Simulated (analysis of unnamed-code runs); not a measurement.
# Levels of V_O(1) in a monolayer of Li₂TeO₃

An O vacancy (V_O(1)) in a single layer of Li₂TeO₃, cut from the C2/c crystal, in a cell of 72 atoms before the defect (PBE). Dots mark filled levels, two electrons each. The number in brackets tells inequivalent sites apart, in the order of the run's input.

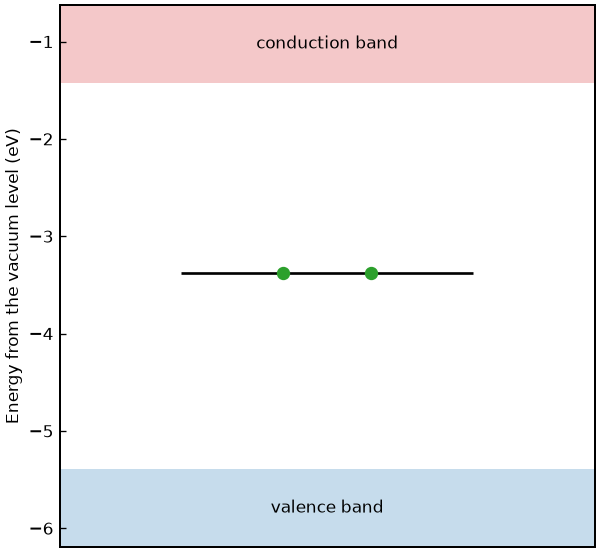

The host's gap runs from 5.39 to 1.42 eV below the vacuum, so it is 3.97 eV wide. Gaps by PBE fall short of measured ones as a rule, and spin–orbit coupling, left out here, shifts the band edges too. More than 0.15 eV from its edges the defect has one filled level, 2.02 eV above the valence edge, and no empty one. The neutral defect costs 3.55 eV if O is exchanged with the pure element, which is one end of the range of conditions. One more level (one empty) lies closer to the band edges and is left out, since in such a cell it can't be told from the host's. The layer was cut from the bulk crystal; whether it can stand alone isn't tested. These are one-particle levels of the neutral defect at the zone centre; they show where charge could go, not at which Fermi level the charge changes.

Values given without a source come from calculations.

Measured cost of this study's runs, whether or not they are used above (cutoff 420 eV), all on 4 threads of Arm Neoverse V2, shared host:

| run | level | formula | atoms | k-mesh | wall time |
| --- | --- | --- | --- | --- | --- |
| cell relaxation | PBE | Li2TeO3 | 12 | 8×8×1 | 3.6 min |
| SCF | PBE | Li2TeO3 | 72 | 2×1×1 | 24 s |
| relaxation of atoms | PBE | Li2TeO3 | 72 | 2×1×1 | 2 min |
| SCF and bands | PBE | Li2TeO3 | 12 | 4×3×1 | 28 s |
| relaxation of atoms | PBE | Li24Te12O35 | 71 | 2×1×1 | 3.3 min |
| relaxation of atoms | PBE, spin-polarised | Li24Te12O35 | 71 | 2×1×1 | 14 min |
| SCF | PBE | Li24Te12O35 | 71 | 2×1×1 | 2.9 min |
| SCF and DOS | PBE, spin-polarised | Li24Te12O35 | 71 | 2×1×1 | 9 min |
